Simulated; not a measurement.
# C₃H₄BCl: a spread of methods and bases, part 2 of 2

Gaussian basis; the settings change from run to run.

### 7 rPW86-PBE/def2-TZVP

This run has a grid of angular degree 11, a point charge of 2.00 e beside it, rVV10 dispersion, the search for lower states set to off.

in.yaml reads:

```yaml
crystal:
  periodic: [false, false, false]
  atoms:
    - {symbol: B, position_ang: [0.674592, 0.470355, -1.181333]}
    - {symbol: C, position_ang: [-0.215877, 0.014758, 0.041172]}
    - {symbol: Cl, position_ang: [2.276955, -0.217232, -0.409830]}
    - {symbol: C, position_ang: [-0.919592, -0.961154, 0.729230]}
    - {symbol: C, position_ang: [-0.704122, 0.211281, 1.323376]}
    - {symbol: H, position_ang: [0.727332, 1.668462, -1.273258]}
    - {symbol: H, position_ang: [0.394865, -0.129840, -2.185445]}
    - {symbol: H, position_ang: [-1.331208, -1.957851, 0.756780]}
    - {symbol: H, position_ang: [-0.814347, 0.854722, 2.182111]}
basis:
  gaussian: {orbitals: def2-TZVP, final_grid: {core_spheres: 5, valence_spheres: 4, degree: 11}, point_charges: [{charge: 2.00, position_ang: [5.206, -0.132, -0.714]}]}
hamiltonian: {xc: {name: rPW86-PBE}, dispersion: rvv10}
scf: {lower_state_search: off}
output: {forces: true}
```

Started as:

```sh
> dft run in.yaml --threads 2 --pin off --events-out ev --progress --plain --max-ram 4352MiB
```

The program printed, cut to the lines that bear on the results:

```text
Functional definition: rPW86-PBE+rVV10
  name "rPW86-PBE+rVV10"
  cite "Murray, Lee & Langreth, J. Chem. Theory Comput. 5, 2754 (2009) doi:10.1021/ct900365q"
  cite "Perdew, Burke & Ernzerhof, Phys. Rev. Lett. 77, 3865 (1996) doi:10.1103/PhysRevLett.77.3865"
  cite "Vydrov & Van Voorhis, J. Chem. Phys. 133, 244103 (2010) doi:10.1063/1.3521275"
  cite "Sabatini, Gorni & de Gironcoli, Phys. Rev. B 87, 041108(R) (2013) doi:10.1103/PhysRevB.87.041108"
  parent "pbe"
[...]
1141 factors; their error is unknown
[...]
mean field -16392.49943923 eV, -602.4132431564 hartree, gradient 1.9e-6 eV, S^2 0.000000; 0 other end points of the search recorded, 0 dependent functions left out
[...]
reference -16392.49953413 eV, -602.4132466440 hartree; 22, 22 occupied and 163, 163 virtual orbitals, 1141 factors
Total energy: -16392.49953413 eV, -602.4132466440 hartree
Atom 0 at     0.674592     0.470355    -1.181333 Å, force    -1.142322     0.724618    -0.962980 eV/Å
Atom 1 at    -0.215877     0.014758     0.041172 Å, force    -0.553254    -0.251277     0.709491 eV/Å
Atom 2 at     2.276955    -0.217232    -0.409830 Å, force     4.003604    -0.405972     0.198701 eV/Å
Atom 3 at    -0.919592    -0.961154     0.729230 Å, force    -0.071981    -0.560051    -0.611237 eV/Å
Atom 4 at    -0.704122     0.211281     1.323376 Å, force     0.179726     0.797002     0.078448 eV/Å
Atom 5 at     0.727332     1.668462    -1.273258 Å, force     0.212913    -0.195583     0.064495 eV/Å
Atom 6 at     0.394865    -0.129840    -2.185445 Å, force     0.290906    -0.002154     0.178394 eV/Å
Atom 7 at    -1.331208    -1.957851     0.756780 Å, force    -0.107631    -0.235697     0.008449 eV/Å
Atom 8 at    -0.814347     0.854722     2.182111 Å, force    -0.043394     0.143980     0.207306 eV/Å
Dipole moment:    -2.356227    -0.217965     1.104842 e Å
Checks for a lower state left out: stability, starts, cluster_reference, orbital_swaps, neighbouring_geometries, increment
```

It took 3.7 s on 2 threads of Arm Neoverse V1, shared host.

Largest force 4.029 eV/Å, dipole 12.54 D.

### 8 B2PLYP/cc-pVTZ-DK

This run has atoms shaken by 0.08 Å, high accuracy.

in.yaml reads:

```yaml
crystal:
  periodic: [false, false, false]
  atoms:
    - {symbol: B, position_ang: [0.696552, 0.531174, -1.151211]}
    - {symbol: C, position_ang: [-0.296099, 0.016036, 0.189946]}
    - {symbol: Cl, position_ang: [2.325657, -0.167169, -0.384208]}
    - {symbol: C, position_ang: [-0.942737, -1.012095, 0.708568]}
    - {symbol: C, position_ang: [-0.832800, 0.179706, 1.392818]}
    - {symbol: H, position_ang: [0.855129, 1.611719, -1.255846]}
    - {symbol: H, position_ang: [0.367462, -0.118326, -2.086744]}
    - {symbol: H, position_ang: [-1.161787, -1.983587, 0.772927]}
    - {symbol: H, position_ang: [-0.966280, 0.951271, 2.028034]}
basis:
  gaussian: {orbitals: cc-pVTZ-DK}
hamiltonian: {xc: {name: B2PLYP}}
accuracy: high
output: {forces: true}
```

Launched as before.

The program printed, cut to the lines that bear on the results:

```text
Functional definition: B2PLYP
  name "B2PLYP"
  cite "Grimme, J. Chem. Phys. 124, 034108 (2006) doi:10.1063/1.2148954"
  cite "Becke, Phys. Rev. A 38, 3098 (1988) doi:10.1103/PhysRevA.38.3098"
  cite "Lee, Yang & Parr, Phys. Rev. B 37, 785 (1988) doi:10.1103/PhysRevB.37.785"
[...]
3585 factors; integrals over basis functions are off by at most 3.8e-9 eV
[...]
mean field -16399.70828926 eV, -602.6781635087 hartree, gradient 8.6e-8 eV, S^2 0.000000; 0 other end points of the search recorded, 0 dependent functions left out
9 core orbitals not correlated: weight in the atoms' cores, before any rotation towards them, 1.000 or more for the frozen orbitals, at most 0.000 for the correlated occupied ones
reference -16399.70831612 eV, -602.6781644960 hartree; 13, 13 occupied and 188, 188 virtual orbitals, 3585 factors
second order -24.51844608 eV of doubles, -0.00000000 eV of singles
[...]
Total energy: -16406.32829657 eV, -602.9214442901 hartree
Relativity: scalar
Atom 0 at     0.696552     0.531174    -1.151211 Å, force    -0.640910    -3.388032     1.875909 eV/Å
Atom 1 at    -0.296099     0.016036     0.189946 Å, force     3.383855     2.504756    -5.869387 eV/Å
Atom 2 at     2.325657    -0.167169    -0.384208 Å, force     0.015260    -0.150152    -0.036794 eV/Å
Atom 3 at    -0.942737    -1.012095     0.708568 Å, force     0.045340     2.614351     2.960374 eV/Å
Atom 4 at    -0.832800     0.179706     1.392818 Å, force    -0.892491    -2.694527    -0.988269 eV/Å
Atom 5 at     0.855129     1.611719    -1.255846 Å, force    -0.100010     2.809301    -0.184843 eV/Å
Atom 6 at     0.367462    -0.118326    -2.086744 Å, force    -0.091313    -0.035530    -0.215807 eV/Å
Atom 7 at    -1.161787    -1.983587     0.772927 Å, force    -1.111915    -3.375823    -0.050493 eV/Å
Atom 8 at    -0.966280     0.951271     2.028034 Å, force    -0.607818     1.715656     2.509308 eV/Å
Dipole moment:    -1.289479    -0.265634     0.960105 e Å
```

Wall time 77 s (2 threads of Arm Neoverse V1, shared host); peak memory 1.2 GiB.

Largest force 7.223 eV/Å, dipole 7.83 D.

### 9 PBE0-DH/6-31++G**

Options: charge +1, multiplicity 2, atoms shaken by 0.03 Å, high accuracy.

in.yaml reads:

```yaml
crystal:
  periodic: [false, false, false]
  atoms:
    - {symbol: B, position_ang: [0.679635, 0.487758, -1.182307]}
    - {symbol: C, position_ang: [-0.252827, 0.020839, 0.044752]}
    - {symbol: Cl, position_ang: [2.267780, -0.177838, -0.384656]}
    - {symbol: C, position_ang: [-0.925397, -0.921770, 0.731926]}
    - {symbol: C, position_ang: [-0.668794, 0.261998, 1.331842]}
    - {symbol: H, position_ang: [0.728305, 1.738359, -1.301969]}
    - {symbol: H, position_ang: [0.381617, -0.078388, -2.195783]}
    - {symbol: H, position_ang: [-1.317819, -1.966195, 0.761423]}
    - {symbol: H, position_ang: [-0.776983, 0.794204, 2.171846]}
basis:
  gaussian: {orbitals: "6-31++G**"}
total_charge: 1
magnetization: {spin_polarized: true, initial_magnetization: 1}
hamiltonian: {xc: {name: PBE0-DH}}
accuracy: high
output: {forces: true}
```

Launched as before.

The program printed, cut to the lines that bear on the results:

```text
Functional definition: PBE0-DH
  name "PBE0-DH"
  cite "Brémond & Adamo, J. Chem. Phys. 135, 024106 (2011) doi:10.1063/1.3604569"
  cite "Perdew, Burke & Ernzerhof, Phys. Rev. Lett. 77, 3865 (1996) doi:10.1103/PhysRevLett.77.3865"
[...]
2572 factors; integrals over basis functions are off by at most 4.0e-9 eV
[...]
mean field -16350.39426234 eV, -600.8659064457 hartree, gradient 7.0e-8 eV, S^2 0.759053; 2 other end points of the search recorded, 0 dependent functions left out
9 core orbitals not correlated: weight in the atoms' cores, before any rotation towards them, 1.000 or more for the frozen orbitals, at most 0.000 for the correlated occupied ones
reference -16350.39426852 eV, -600.8659066728 hartree; 13, 12 occupied and 101, 102 virtual orbitals, 2572 factors
second order -20.02302874 eV of doubles, -0.00000000 eV of singles
[...]
Total energy: -16352.89714711 eV, -600.9578857645 hartree
Atom 0 at     0.679635     0.487758    -1.182307 Å, force     0.315118    -0.768370     2.424662 eV/Å
Atom 1 at    -0.252827     0.020839     0.044752 Å, force     0.655108     1.558824    -0.914535 eV/Å
Atom 2 at     2.267780    -0.177838    -0.384656 Å, force    -0.522929     0.782862    -1.258630 eV/Å
Atom 3 at    -0.925397    -0.921770     0.731926 Å, force    -0.978182    -1.959114     0.735517 eV/Å
Atom 4 at    -0.668794     0.261998     1.331842 Å, force    -0.205992    -2.727997    -2.964938 eV/Å
Atom 5 at     0.728305     1.738359    -1.301969 Å, force     0.305405    -0.554987    -0.329601 eV/Å
Atom 6 at     0.381617    -0.078388    -2.195783 Å, force     0.342260     0.182881    -0.715751 eV/Å
Atom 7 at    -1.317819    -1.966195     0.761423 Å, force     0.323791     1.228453     0.017308 eV/Å
Atom 8 at    -0.776983     0.794204     2.171846 Å, force    -0.234579     2.257447     3.005968 eV/Å
Dipole moment:    -0.757445    -0.079259     0.427463 e Å
```

Run time: 69 s. Hardware: 2 threads of Arm Neoverse V1, shared host; peak memory 0.98 GiB.

Largest force 4.034 eV/Å, ⟨S²⟩ 0.759.

### 10 B3LYP5/x2c-TZVPPall

Options: density fitting with def2-universal-jkfit.

in.yaml reads:

```yaml
crystal:
  periodic: [false, false, false]
  atoms:
    - {symbol: B, position_ang: [0.674592, 0.470355, -1.181333]}
    - {symbol: C, position_ang: [-0.215877, 0.014758, 0.041172]}
    - {symbol: Cl, position_ang: [2.276955, -0.217232, -0.409830]}
    - {symbol: C, position_ang: [-0.919592, -0.961154, 0.729230]}
    - {symbol: C, position_ang: [-0.704122, 0.211281, 1.323376]}
    - {symbol: H, position_ang: [0.727332, 1.668462, -1.273258]}
    - {symbol: H, position_ang: [0.394865, -0.129840, -2.185445]}
    - {symbol: H, position_ang: [-1.331208, -1.957851, 0.756780]}
    - {symbol: H, position_ang: [-0.814347, 0.854722, 2.182111]}
basis:
  gaussian: {orbitals: x2c-TZVPPall, fitting: {mean_field: def2-universal-jkfit}}
hamiltonian: {xc: {name: B3LYP5}}
```

Launched as before.

The program printed, cut to the lines that bear on the results:

```text
Functional definition: B3LYP5
  name "B3LYP5"
  cite "Stephens, Devlin, Chabalowski & Frisch, J. Phys. Chem. 98, 11623 (1994) doi:10.1021/j100096a001"
  cite "Becke, Phys. Rev. A 38, 3098 (1988) doi:10.1103/PhysRevA.38.3098"
  cite "Lee, Yang & Parr, Phys. Rev. B 37, 785 (1988) doi:10.1103/PhysRevB.37.785"
  cite "Vosko, Wilk & Nusair, Can. J. Phys. 58, 1200 (1980) doi:10.1139/p80-159"
[...]
500 factors; integrals over basis functions are off by at most 1.4e0 eV
[...]
mean field -16410.66289690 eV, -603.0807379144 hartree, gradient 7.1e-5 eV, S^2 0.000000; 0 other end points of the search recorded, 0 dependent functions left out
reference -16410.66315836 eV, -603.0807475227 hartree; 22, 22 occupied and 200, 200 virtual orbitals, 500 factors
Total energy: -16410.66315836 eV, -603.0807475227 hartree
Relativity: scalar
```

Run time: 3.4 s. Hardware: 2 threads of Arm Neoverse V1, shared host.

### 11 The runs in one table

```
              level  charge  multiplicity               geometry  functions  energy (eV)   time
      wB97X/pcseg-2       0             1                relaxed        210   -16373.493   14 s
    B97/aug-cc-pVTZ       0             1                 scaled        326   -16363.042   18 s
      PBE0-DH/6-31G      -1             2                relaxed         57   -16359.104  6.5 s
 wB97X-V/def2-mTZVP       0             1                 shaken        110   -16370.581   11 s
      wB97/def2-SVP       0             1                relaxed         94   -16365.140   18 s
rPW86-PBE/def2-TZVP       0             1  relaxed, point charge        185   -16392.500  3.7 s
  B2PLYP/cc-pVTZ-DK       0             1                 shaken        210   -16406.328   77 s
  PBE0-DH/6-31++G**       1             2                 shaken        123   -16352.897   69 s
B3LYP5/x2c-TZVPPall       0             1                relaxed        222   -16410.663  3.4 s
```

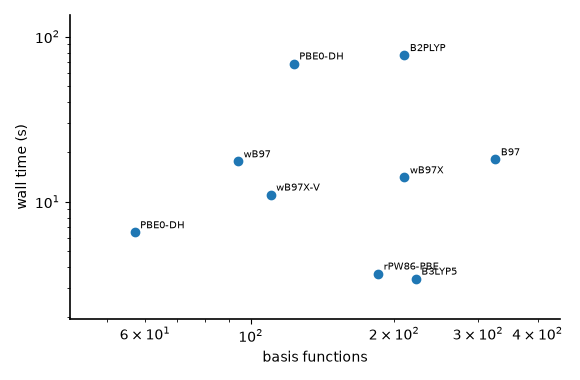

Wall time against the number of basis functions (shared host).

### 12 Outcome

This closing draws on all 2 parts.

| quantity | value |
| --- | --- |
| runs | 9 |
| quickest | B3LYP5/x2c-TZVPPall, 3.4 s |
| slowest | B2PLYP/cc-pVTZ-DK, 77 s |
| spread of total energies, same state and geometry | 45.5 eV |
| dipole, same state and geometry | 7.62 to 7.65 D |

In words: B2PLYP/cc-pVTZ-DK took 23 times as long as B3LYP5/x2c-TZVPPall. The jobs differ in tasks and options as well as level. The totals spread over 46 eV; they can't be compared across methods or bases. Some of these runs are scalar-relativistic and others not, which shifts the totals of all-electron atoms past neon by eV; core potentials, where a basis has them, take the core out of the total altogether. At the PBE0-D4/def2-TZVP geometry and in the same state, runs without warnings or point charges leave forces up to 0.71 eV/Å (wB97X/pcseg-2), against 7.2 eV/Å where the atoms were moved.
